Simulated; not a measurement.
Cs2HO: single-point calculation (part 1 of 2)

- system: Cs2HO (slab, 4 atoms in the cell)
- method: DFT PBE, scalar-relativistic, plane waves, PAW, spin-polarised

The structure derives from an entry of the Crystallography Open Database.

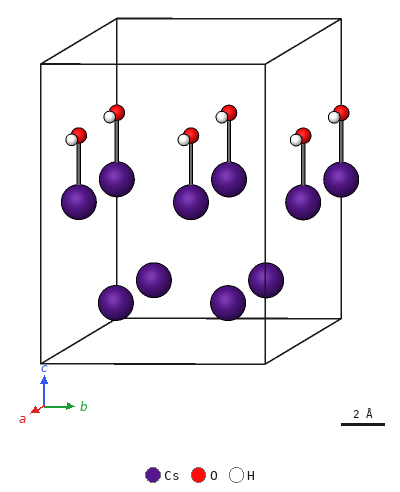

**Figure 1.** The structure (ball-and-stick view of the 2 × 2 repeat of the cell, with the vacuum cut short, seen slightly off an axis).

## Results in brief

| quantity | value |
| --- | --- |
| outcome | converged |
| electrons treated | 25 |
| free energy | −11923.2054 eV |
| work function, top face | 6.98 eV |
| work function, bottom face | 1.99 eV |
| Fermi energy | −2.018 eV |
| gap on the k-point mesh | none (metallic) |
| net moment of the cell | 0.43 μB |
| integrated absolute moment | 0.50 μB |
| work function (upper face) | 6.98 eV |
| largest force (length of the vector) | 1.657 eV/Å |
| hardware | 1 thread of Arm Neoverse V1, 24 GiB of memory available, shared host |
| wall time | 68 s |
| peak memory | 0.72 GiB |

The program warns: the density in the vacuum is higher than it should be, so vacuum levels may be off.

## The input
```yaml
crystal:
  lattice:
    - [5.331823279, 0.0, 0.0]
    - [-1.7772744263, 5.0268911956, 0.0]
    - [0.0, 0.0, 22.3534154759]
  atoms:
    - { symbol: Cs, position: [0.5, 0.5, 0.1789435715] }
    - { symbol: Cs, position: [0.0, 0.0, 0.3736974998] }
    - { symbol: O, position: [0.0, 0.0, 0.5186417927], spin: 1.0 }
    - { symbol: H, position: [0.1875531029, 0.0, 0.5186417927] }
basis:
  ecutwfc: 420
kpoints:
  mp_grid: { grid: [5, 5, 1] }
hamiltonian:
  xc: pbe
scf:
  occupations: { method: gaussian, width: 0.1 }
output:
  forces: true
  eigenvalues: true
  populations: true
magnetization:
  spin_polarized: true
efield:
  axis: 3
  dipole_correction: true
  ramp_width: 0.04
```

Run as:
```bash
dft run input.yaml --threads 1 --pin off --max-ram 3072MiB --backend cpu --events-out ev --progress --plain --runs-dir out
```

## The program's output
```
Engine: dft, aarch64-unknown-linux-gnu
Pseudopotentials: kind: paw
Pseudopotential: Cs, paw, valence charge 9, recommended cutoff 420 eV (normal), Cs.paw
Pseudopotential: O, paw, valence charge 6, recommended cutoff 420 eV (normal), O.paw
Pseudopotential: H, paw, valence charge 1, recommended cutoff 420 eV (normal), H.paw
Functional definition: PBE
  parameter kappa = 0.804
  parameter beta = 0.06672455060314922
  exchange = pbe_x(kappa = kappa, mu = beta*pi^2/3)
  correlation = pbe_c(beta = beta)
Crystal: 4 atoms, lattice volume = 599.127 Å³
Basis set: ecut = 420 eV, 11703 PW (Γ), exchange–correlation on 72×72×300 points (8 copies of the dense FFT grid, shifted against one another)
Bands: 17, of which v1, the nominal top of the filled ones, is band 13 counted from 1 (12 counted from 0)
Symmetry: 1 space group operations
k-points: 13 of 25 (time reversal used)
Non-local potential: Cs, projectors of the file, l = 0: 3, l = 1: 2, l = 2: 2, l = 3: 2
Non-local potential: O, projectors of the file, l = 0: 2, l = 1: 2, l = 2: 1
Non-local potential: H, projectors of the file, l = 0: 2, l = 1: 1
PAW form: soft (Blöchl's): semilocal exchange-correlation on the pseudo side does not see the compensation charge
PAW one-centre angular grid: Cs, 194 points (default); XC on 64 Gauss nodes
PAW one-centre angular grid: O, 110 points (default); XC on 64 Gauss nodes
PAW one-centre angular grid: H, 110 points (default); XC on 64 Gauss nodes
Initial density: superposition of atomic densities (neutral atoms: chi_scale 0, normalization atom)
Starting moments: Σ|m| = 1 μB on 1 of 4 sites
Initial wavefunctions: pseudopotential atomic-orbital guess
Functional: x = pbe(κ = 0.804, μ = 0.2195149727645171), c = pbe(β = 0.06672455060314922)
```
